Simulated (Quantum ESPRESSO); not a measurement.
# Near-edge structure at the O K edge of Nd2SO2 (P-3m1)

Aim: the near-edge shape at the O K edge of Nd2SO2 (P-3m1), and what the core hole does to it.

Calculated with Quantum ESPRESSO 7.5; X-ray absorption near-edge structure, plane-wave PAW LDA, one-electron final states by a Lanczos continued fraction, without spin-orbit coupling.

## (1) The structure

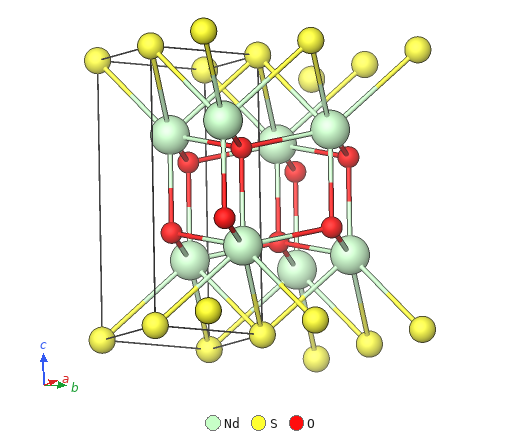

The cell as given, slightly off an axis (neodymium light green, sulfur yellow, oxygen red). 2×2×1 cells are drawn. Bonds to atoms that aren't drawn are left out. Some periodic images of atoms are drawn too.

## (2) The field without a hole

A plain self-consistent run shows whether there is a gap, which decides the set-up of the core-hole run.

File scf.in:

```
&control
   calculation='scf', prefix='x', pseudo_dir='../pp', outdir='tmp', tprnfor=.true.
/
&system
   ibrav=0, nat=5, ntyp=4, nbnd=24
   ecutwfc=50, ecutrho=360
   occupations='smearing', smearing='mv', degauss=0.015
/
&electrons
   conv_thr=5.0e-08, electron_maxstep=120
   mixing_beta=0.5
/
ATOMIC_SPECIES
Nd 1.0 Nd.lda-spdn-kjpaw.UPF
S 1.0 S.lda-nl-kjpaw.UPF
O3 1.0 O.lda-n-kjpaw.UPF
O 1.0 O.lda-n-kjpaw.UPF
CELL_PARAMETERS angstrom
  3.94600000 0.00000000 0.00000000
  -1.97300000 3.41733624 0.00000000
  0.00000000 0.00000000 6.79000000
ATOMIC_POSITIONS crystal
Nd   0.66666667 0.33333333 0.71000000
Nd   0.33333333 0.66666667 0.29000000
S    0.00000000 0.00000000 0.00000000
O3   0.66666667 0.33333333 0.36000000
O    0.33333333 0.66666667 0.64000000
K_POINTS automatic
8 8 4 0 0 0
```

File Nd.lda-spdn-kjpaw.ld1.in:

```
&input
   title='Nd', zed=60., rel=1, iswitch=3, dft='PZ',
   config='[Xe] 4f3.0 5d1.0 6s1.5 6p0.5'
/
&inputp
   file_pseudopw='Nd.lda-spdn-kjpaw.UPF', author='',
   lpaw=.true.,
   pseudotype=3,
   lloc=-1,
   rcloc=2.0,
   which_augfun='PSQ',
   rmatch_augfun_nc=.true.,
   nlcc=.true.,
   new_core_ps=.true.,
   rcore=1.1,
   tm=.true.,
   lgipaw_reconstruction=.true., use_paw_as_gipaw=.true.
/
6
5S  1  0  2.00  0.00  1.40  1.70  0.0
6S  2  0  1.50  0.00  1.40  1.70  0.0
5P  2  1  6.00  0.00  1.40  1.90  0.0
6P  3  1  0.50  0.00  1.40  1.90  0.0
5D  3  2  1.00  0.00  1.40  1.80  0.0
5D  3  2  0.00  2.00  1.40  1.80  0.0
```

File S.lda-nl-kjpaw.ld1.in:

```
&input
   title='S', zed=16., rel=1, iswitch=3, dft='PZ',
   config='[Ne] 3s2 3p4 3d-1'
/
&inputp
   file_pseudopw='S.lda-nl-kjpaw.UPF', author='',
   lpaw=.true.,
   pseudotype=3,
   lloc=2,
   which_augfun='PSQ',
   rmatch_augfun_nc=.true.,
   nlcc=.true.,
   new_core_ps=.true.,
   rcore=1.5,
   tm=.true.,
   lgipaw_reconstruction=.true., use_paw_as_gipaw=.true.
/
5
3S  1  0  2.00  0.00  1.50  1.70  0.0
3S  1  0  0.00  6.00  1.50  1.70  0.0
3P  2  1  4.00  0.00  1.50  1.70  0.0
3P  2  1  0.00  3.00  1.50  1.70  0.0
3D  3  2  0.00  1.50  1.60  1.60  0.0
```

File O.lda-n-kjpaw.ld1.in:

```
&input
   title='O', zed=8., rel=1, iswitch=3, dft='PZ',
   config='[He] 2s2 2p4'
/
&inputp
   file_pseudopw='O.lda-n-kjpaw.UPF', author='',
   lpaw=.true.,
   pseudotype=3,
   lloc=-1,
   rcloc=1.1,
   which_augfun='PSQ',
   rmatch_augfun_nc=.true.,
   nlcc=.true.,
   new_core_ps=.true.,
   rcore=0.7,
   tm=.true.,
   lgipaw_reconstruction=.true., use_paw_as_gipaw=.true.
/
4
2S  1  0  2.00  0.00  1.00  1.30  0.0
2S  1  0  0.00  1.00  1.00  1.30  0.0
2P  2  1  4.00  0.00  0.90  1.35  0.0
2P  2  1  0.00  0.05  0.90  1.35  0.0
```

The run is started by

```sh
$ OMP_NUM_THREADS=1 mpirun --oversubscribe --bind-to none -np 4 pw.x -nk 4 -in scf.in > scf.out
```

Output:

```text
     [... banner and references ...]
using ibrav=0 with symmetry is DISCOURAGED, use correct ibrav instead

     G-vector sticks info
     --------------------

     Using Slab Decomposition

     bravais-lattice index     =            0
     lattice parameter (alat)  =       7.4569  a.u.
     unit-cell volume          =     617.8900 (a.u.)^3
     number of atoms/cell      =            5
     number of atomic types    =            4
     number of electrons       =        40.00
     number of Kohn-Sham states=           24
     kinetic-energy cutoff     =      50.0000  Ry
     charge density cutoff     =     360.0000  Ry
     scf convergence threshold =      5.0E-08
     mixing beta               =       0.5000
     number of iterations used =            8  plain     mixing
     Exchange-correlation= SLA  PZ   NOGX NOGC
                           (   1   1   0   0   0   0   0)

     celldm(1)=   7.456859  celldm(2)=   0.000000  celldm(3)=   0.000000
     celldm(4)=   0.000000  celldm(5)=   0.000000  celldm(6)=   0.000000

     crystal axes: (cart. coord. in units of alat)
               a(1) = (   1.000000   0.000000   0.000000 )
               a(2) = (  -0.500000   0.866025   0.000000 )
               a(3) = (   0.000000   0.000000   1.720730 )

     reciprocal axes: (cart. coord. in units 2 pi/alat)
               b(1) = (  1.000000  0.577350 -0.000000 )
               b(2) = (  0.000000  1.154701  0.000000 )
               b(3) = (  0.000000 -0.000000  0.581149 )

     PseudoPot. #1 for Nd:     Pseudo is Projector augmented-wave + core cor, Zval = 11.0

     ../pp/S.lda-nl-kjpaw.UPF
     Pseudo is Projector augmented-wave + core cor, Zval =  6.0
     Shape of augmentation charge: PSQ
     Using radial grid of 1151 points,  4 beta functions with:
                l(1) =   0
                l(2) =   0
                l(3) =   1
                l(4) =   1
     Q(r) pseudized with 0 coefficients

     ../pp/O.lda-n-kjpaw.UPF
     Pseudo is Projector augmented-wave + core cor, Zval =  6.0
     Shape of augmentation charge: PSQ
     Using radial grid of 1095 points,  4 beta functions with:
                l(1) =   0
[...]
Q(r) pseudized with 0 coefficients

     ../pp/O.lda-n-kjpaw.UPF
     Pseudo is Projector augmented-wave + core cor, Zval =  6.0
     Shape of augmentation charge: PSQ
     Using radial grid of 1095 points,  4 beta functions with:
[...]
l(2) =   0
                l(3) =   1
                l(4) =   1
     Q(r) pseudized with 0 coefficients

     atomic species   valence    mass     pseudopotential
     Nd               11.00     1.00000     Nd( 1.00)
     S                 6.00     1.00000     S ( 1.00)
     O3                6.00     1.00000     O ( 1.00)
     O                 6.00     1.00000     O ( 1.00)

      6 Sym. Ops. (no inversion) found

   Cartesian axes

     site n.     atom                  positions (alat units)
         1        Nd     tau(   1) = (   0.5000000   0.2886751   1.2217182  )
         2        Nd     tau(   2) = (  -0.0000000   0.5773503   0.4990117  )
         3        S      tau(   3) = (   0.0000000   0.0000000   0.0000000  )
         4        O3     tau(   4) = (   0.5000000   0.2886751   0.6194627  )
         5        O      tau(   5) = (  -0.0000000   0.5773503   1.1012671  )

     number of k points=    35  Marzari-Vanderbilt smearing, width (Ry)=  0.0150
                       cart. coord. in units 2pi/alat
        k(    1) = (   0.0000000   0.0000000   0.0000000), wk =   0.0078125
        k(    2) = (   0.0000000   0.0000000   0.1452872), wk =   0.0156250
        k(    3) = (   0.0000000   0.0000000  -0.2905744), wk =   0.0078125
        k(    4) = (   0.0000000   0.1443376   0.0000000), wk =   0.0468750
        k(    5) = (   0.0000000   0.1443376   0.1452872), wk =   0.0468750
[...]
estimated scf accuracy    <       0.00000028 Ry

     iteration # 13     ecut=    50.00 Ry     beta= 0.50
     Davidson diagonalization with overlap
     ethr =  6.96E-10,  avg # of iterations =  1.0

     total energy              =   -1117.12953589 Ry
     estimated scf accuracy    <       0.00000017 Ry

     iteration # 14     ecut=    50.00 Ry     beta= 0.50
     Davidson diagonalization with overlap
     ethr =  4.23E-10,  avg # of iterations =  2.0

     End of self-consistent calculation

          k = 0.0000 0.0000 0.0000 (  3719 PWs)   bands (ev):

   -27.0025 -26.8988  -9.6087  -8.0332  -8.0332  -7.9929  -7.8766  -7.8766
    -7.2983  -6.3686  -1.1861   5.5869   5.5869   5.7312   5.7312   6.0392
     6.3462   8.6670   9.2639   9.2639  11.8719  13.2114  13.2114  13.7161

          k = 0.0000 0.0000 0.1453 (  3725 PWs)   bands (ev):

   -27.0004 -26.9010  -9.5827  -8.0668  -8.0312  -8.0312  -7.8786  -7.8786
    -7.3104  -6.2839  -1.2394   5.5121   5.5121   5.7904   5.7904   5.9234
[...]
k = 0.0000 0.0000-0.2906 (  3700 PWs)   bands (ev):

[...]
k = 0.0000 0.1443 0.0000 (  3707 PWs)   bands (ev):

[...]
k = 0.0000 0.1443 0.1453 (  3707 PWs)   bands (ev):

[...]
k = 0.0000 0.1443-0.2906 (  3704 PWs)   bands (ev):

[...]
k = 0.0000 0.2887 0.0000 (  3691 PWs)   bands (ev):

[...]
k = 0.0000 0.2887-0.2906 (  3698 PWs)   bands (ev):

[...]
k = 0.0000 0.4330-0.2906 (  3688 PWs)   bands (ev):

[...]
k = 0.0000-0.5774 0.0000 (  3670 PWs)   bands (ev):

[...]
k = 0.0000-0.5774 0.1453 (  3682 PWs)   bands (ev):

[...]
k = 0.0000-0.5774-0.2906 (  3664 PWs)   bands (ev):

[...]
k = 0.1250 0.2165-0.2906 (  3694 PWs)   bands (ev):

[...]
k = 0.1250 0.3608-0.2906 (  3688 PWs)   bands (ev):

[...]
k = 0.1250 0.5052-0.2906 (  3680 PWs)   bands (ev):

[...]
k = 0.2500 0.4330 0.1453 (  3684 PWs)   bands (ev):

[...]
k = 0.2500 0.4330-0.2906 (  3678 PWs)   bands (ev):

[...]
k = 0.2500 0.5774 0.0000 (  3680 PWs)   bands (ev):

[...]
k = 0.2500 0.5774 0.1453 (  3681 PWs)   bands (ev):

[...]
k = 0.2500 0.5774-0.2906 (  3676 PWs)   bands (ev):

[...]
k = 0.0000-0.1443 0.1453 (  3707 PWs)   bands (ev):

[...]
k = 0.0000-0.2887 0.1453 (  3696 PWs)   bands (ev):

[...]
k = 0.0000-0.4330 0.1453 (  3689 PWs)   bands (ev):

[...]
k =-0.1250-0.3608 0.1453 (  3691 PWs)   bands (ev):

[...]
k =-0.1250-0.5052 0.1453 (  3685 PWs)   bands (ev):

   -26.9131 -26.8799 -10.1272  -9.9984  -8.3352  -8.1463  -8.0557  -7.9355
    -5.5191  -5.2919  -1.0355   5.3389   6.0927   6.2139   6.3152   6.6210
     7.2908   7.9785   8.0058   8.4981  12.1136  13.6367  14.0851  14.6544

     the Fermi energy is    10.2920 ev

!    total energy              =   -1117.12953589 Ry
     total all-electron energy =    -39565.031337 Ry
     estimated scf accuracy    <       0.00000002 Ry
     smearing contrib. (-TS)   =       0.00000000 Ry
     internal energy E=F+TS    =   -1117.12953589 Ry

     The total energy is F=E-TS. E is the sum of the following terms:
     one-electron contribution =     -37.78063574 Ry
     hartree contribution      =      43.74898299 Ry
     xc contribution           =    -156.69921550 Ry
     ewald contribution        =    -181.52596217 Ry
     one-center paw contrib.   =    -784.87270547 Ry

     convergence has been achieved in  14 iterations

     Forces acting on atoms (cartesian axes, Ry/au):

     atom    1 type  1   force =     0.00000000    0.00000000    0.04723931
     atom    2 type  1   force =     0.00000000    0.00000000   -0.04724036
     atom    3 type  2   force =     0.00000000    0.00000000    0.00000225
     atom    4 type  3   force =     0.00000000    0.00000000    0.03713113
     atom    5 type  4   force =     0.00000000    0.00000000   -0.03713232

     Total force =     0.084975     Total SCF correction =     0.000127

     XML data file, charge density, pseudopotentials, collected wavefunctions

=------------------------------------------------------------------------------=
   JOB DONE.
=------------------------------------------------------------------------------=
```

The job ended after 21 s (4 MPI ranks of Arm Neoverse V2, shared host; peak memory 0.16 GiB; 86 s of CPU time).

Absorbing atoms carry a label of their own (element plus a letter or digit), as the spectrum program needs them as separate species.

The mesh shows a gap of 2.00 eV, so the hole is first treated in a charged cell, without the excited electron.

## (3) Spectrum without a core hole, O atom 4

Without a hole the spectrum is the empty density of states of the right symmetry on the absorber, weighted by matrix elements. It needs only the small cell and serves as the baseline.

The absorber has 3 Nd at 2.33 Å and 1 Nd at 2.38 Å (distorted tetrahedral, site symmetry 3m).

File xspectra.in:

```
&input_xspectra
   calculation='xanes_dipole', edge='K'
   prefix='x', outdir='tmp', xiabs=3, xe0=10.4025
   xonly_plot=.false., x_save_file='xanes.sav'
   xniter=3000, xcheck_conv=20, xerror=0.005
   xcoordcrys=.false., xepsilon(1)=1, xepsilon(2)=0, xepsilon(3)=0
/
&plot
   xnepoint=413, xemin=-10, xemax=45, terminator=.true., cut_occ_states=.true.
   xgamma=0.4
/
&pseudos
   filecore='../O.wfc'
/
&cut_occ
   cut_desmooth=0.1, cut_stepl=0.05, cut_stepu=0.05, cut_ierror=1e-5
/
7 7 4 0 0 0
```

The run is started by

```sh
$ OMP_NUM_THREADS=1 mpirun --oversubscribe --bind-to none -np 4 xspectra.x -nk 4 -in xspectra.in > xspectra.out
```

Output:

```text
     [... banner and references ...]
Reading input_file

     calculation: xanes_dipole

     xepsilon  [cartesian coordinates]:   1.000000   0.000000   0.000000

     xonly_plot: FALSE
        => complete calculation: Lanczos + spectrum plot

     filecore (core-wavefunction file): ../O.wfc

     main plot parameters:
        cut_occ_states: TRUE
        gamma_mode:  constant
        -> using xgamma [eV]:  0.40
        xemin [eV]: -10.00
        xemax [eV]:  45.00
        xnepoint:  413
        xe0 [eV]:  10.402500 (energy zero read in input file)

[...]
Results of STEP 1 successfully written in x_save_file
     x_save_file name:
     ->  xanes.sav
     x_save_file version:  2

     ... End STEP 1 ...

     ... Begin STEP 2 ...

     The spectrum is calculated using the following parameters:
        xe0 [eV]:   10.4025
        the occupied states are elimintate from the spectrum
        xemin [eV]: -10.00
        xemax [eV]:  45.00
        xnepoint:  413
        constant broadening parameter [eV]:    0.400
        Core level energy [eV]:  -543.1
         (from electron binding energy of neutral atoms in X-ray data booklet)

     Cross-section successfully written in xanes.dat

     ... End STEP 2 ...

                                END JOB XSpectra
```

Wall time 81 s (4 MPI ranks); peak memory 0.12 GiB; 5.4 min of CPU time.

The O K spectrum, O atom 4, no core hole (energy from the lowest empty level; intensity scaled to a mean of 1 over the first 20 eV; the points at xe0, where the cut of filled states can leave a spike, are interpolated; polarised curves are means over the symmetry-equivalent atoms):

```tsv
E (eV)	isotropic	ε ⊥ c	ε ∥ c
-2.0	0.06	0.07	0.05
-0.5	0.18	0.22	0.11
1.0	1.11	1.38	0.56
2.5	1.05	0.88	1.38
4.0	1.43	1.23	1.82
5.5	1.69	1.73	1.60
7.0	1.05	1.15	0.84
8.5	0.82	0.74	0.97
10.0	1.01	1.00	1.05
11.5	1.02	1.11	0.85
13.0	0.92	0.92	0.92
14.5	0.76	0.81	0.65
16.0	0.83	0.85	0.79
17.5	0.73	0.75	0.70
19.0	0.82	0.68	1.11
20.5	0.78	0.71	0.91
22.0	0.65	0.68	0.59
23.5	0.77	0.89	0.53
25.0	0.66	0.73	0.53
26.5	0.74	0.73	0.76
28.0	0.82	0.80	0.85
29.5	0.78	0.85	0.64
31.0	0.61	0.59	0.65
```

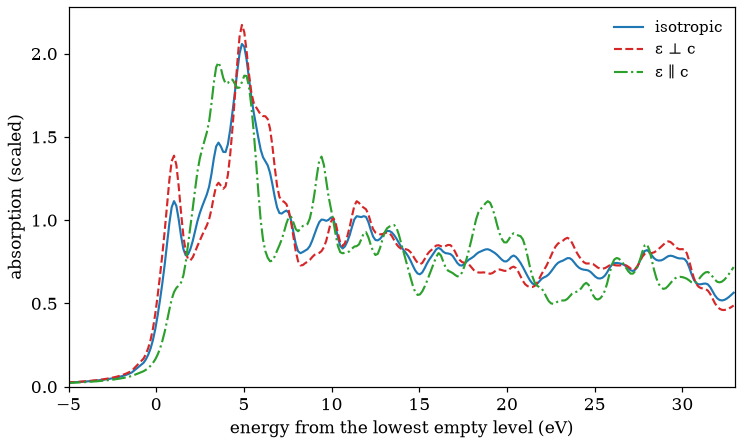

The O K edge, O atom 4, no core hole: main maxima at 1.0, 3.5 and 4.9 eV.

Main maxima below 24 eV (height): 1.0 eV (1.11), 3.5 eV (1.47), 4.9 eV (2.06), 10.0 eV (1.02), 11.8 eV (1.02) and 13.3 eV (0.93). A K edge sees empty p states on the absorber.

## (4) Another broadening

The final state's lifetime shortens with energy, so measured features broaden above the edge; the saved Lanczos coefficients are redrawn with a width that grows.

File xspectra_plot.in:

```
&input_xspectra
   calculation='xanes_dipole', edge='K'
   prefix='x', outdir='tmp', xiabs=3, xe0=10.4025
   xonly_plot=.true., x_save_file='xanes.sav'
   xniter=3000, xcheck_conv=20, xerror=0.005
   xcoordcrys=.false., xepsilon(1)=1, xepsilon(2)=0, xepsilon(3)=0
/
&plot
   xnepoint=413, xemin=-10, xemax=45, terminator=.true., cut_occ_states=.true.
   gamma_mode='variable', gamma_energy(1)=4, gamma_energy(2)=25, gamma_value(1)=0.3, gamma_value(2)=2.5
/
&pseudos
   filecore='../O.wfc'
/
&cut_occ
   cut_desmooth=0.1, cut_stepl=0.05, cut_stepu=0.05, cut_ierror=1e-5
/
7 7 4 0 0 0
```

The run is started by

```sh
$ OMP_NUM_THREADS=1 xspectra.x -in xspectra_plot.in > xspectra_plot.out
```

Output:

```text
     [... banner and references ...]
Reading input_file
     -------------------------------------------------------------------------

     calculation: xanes_dipole

     xonly_plot: TRUE
        => only the spectrum plot

     main plot parameters:
        cut_occ_states: TRUE
        gamma_mode:  variable
        -> first, constant up to point ( 4.00, 0.30) [eV]
        -> then, linear up to point (25.00, 2.50) [eV]
        -> finally, constant up to xemax
        xemin [eV]: -10.00
        xemax [eV]:  45.00
        xnepoint:  413
[...]
xemin [eV]: -10.00
        xemax [eV]:  45.00
        xnepoint:  413
        energy-dependent broadening parameter:
         -> first, constant up to point ( 4.00, 0.30) [eV]
         -> then, linear up to point (25.00, 2.50) [eV]
         -> finally, constant up to xemax
        Core level energy [eV]:  -543.1
         (from electron binding energy of neutral atoms in X-ray data booklet)

     Cross-section successfully written in xanes.dat

     -------------------------------------------------------------------------
                                END JOB XSpectra
     -------------------------------------------------------------------------
[key lines of the parts left out:]
Fermi level [eV]:   9.4014
```

The job ended after 5 s (1 MPI rank; peak memory 0.05 GiB).

With a Lorentzian half width 0.3 eV up to 4 eV, rising linearly to 2.5 eV at 25 eV (counted from xe0, 1.0 eV below the zero used here), the maxima are 1.0 eV (1.26), 3.5 eV (1.52), 4.9 eV (1.96) and 9.6 eV (0.95).

## (5) Supercell without a hole, the energy reference

The photon energy needs a difference of total energies, so the cell and mesh of the coming hole run are first run without a hole.

File scf.in:

```
&control
   calculation='scf', prefix='x', pseudo_dir='../pp', outdir='tmp', tprnfor=.true.
/
&system
   ibrav=0, nat=15, ntyp=3, nbnd=64
   ecutwfc=50, ecutrho=360
   occupations='fixed'
/
&electrons
   conv_thr=1.5e-07, electron_maxstep=120
   mixing_beta=0.5
/
ATOMIC_SPECIES
Nd 1.0 Nd.lda-spdn-kjpaw.UPF
S 1.0 S.lda-nl-kjpaw.UPF
O 1.0 O.lda-n-kjpaw.UPF
CELL_PARAMETERS angstrom
  0.00000000 0.00000000 6.79000000
  0.00000000 6.83467249 0.00000000
  -5.91900000 -3.41733624 0.00000000
ATOMIC_POSITIONS crystal
Nd   0.71000000 0.00000000 0.66666667
Nd   0.71000000 0.33333333 0.33333333
Nd   0.71000000 0.66666667 0.00000000
Nd   0.29000000 0.33333333 0.00000000
Nd   0.29000000 0.66666667 0.66666667
Nd   0.29000000 0.00000000 0.33333333
S    0.00000000 0.00000000 0.00000000
S    0.00000000 0.33333333 0.66666667
S    0.00000000 0.66666667 0.33333333
O    0.36000000 0.00000000 0.66666667
O    0.36000000 0.33333333 0.33333333
O    0.36000000 0.66666667 0.00000000
O    0.64000000 0.33333333 0.00000000
O    0.64000000 0.66666667 0.66666667
O    0.64000000 0.00000000 0.33333333
K_POINTS automatic
3 3 3 0 0 0
```

The run is started by

```sh
$ OMP_NUM_THREADS=1 mpirun --oversubscribe --bind-to none -np 4 pw.x -nk 4 -in scf.in > scf.out
```

Output:

```text
     [... banner and references ...]
[banner, memory and clock lines left out]
Found identity + (  0.0000  0.3333 -0.3333) symmetry
     This is a supercell, fractional translations are disabled
     using ibrav=0 with symmetry is DISCOURAGED, use correct ibrav instead

     G-vector sticks info

     bravais-lattice index     =            0
     lattice parameter (alat)  =      12.8312  a.u.
     unit-cell volume          =    1853.6700 (a.u.)^3
     number of atoms/cell      =           15
[...]
Forces acting on atoms (cartesian axes, Ry/au):

     atom    1 type  1   force =    -0.00000189   -0.00000109    0.04721290
     atom    2 type  1   force =     0.00000189   -0.00000109    0.04721290
     atom    3 type  1   force =     0.00000000    0.00000219    0.04721290
[...]
atom   14 type  3   force =    -0.00000118    0.00000068   -0.03714897
     atom   15 type  3   force =     0.00000118    0.00000068   -0.03714897

     Total force =     0.147155     Total SCF correction =     0.000219

     XML data file, charge density, pseudopotentials, collected wavefunctions
[key lines of the parts left out:]
!    total energy              =   -3351.38857869 Ry
convergence has been achieved in  12 iterations
```

Wall time 51 s (4 MPI ranks); peak memory 0.41 GiB; 3.4 min of CPU time.

Reference energy: -1614929.024 eV with the cores included.

(Continued in part 2 of 4.)

[Banner, clock and machine lines of the logs are left out without a mark of their own.]

[Logs are printed without paths, hosts, clocks, repeated set-up lines and the standing remarks that a program may print on its own settings, such as how far it seeks lower states.]

[Hosts, paths, dates, database ids (printed as entryN), source tags and the programs' standing remarks are cut or masked in the printed files.]

[Lists of maxima count a maximum above −3 eV only where it reaches 4 % of the highest in the window and stands out from its surroundings by 2 % of it (1.5 % where it reaches 55 %); shoulders and weaker maxima are passed over, and of the rest the first, up to two pre-edge ones and the few strongest are named.]
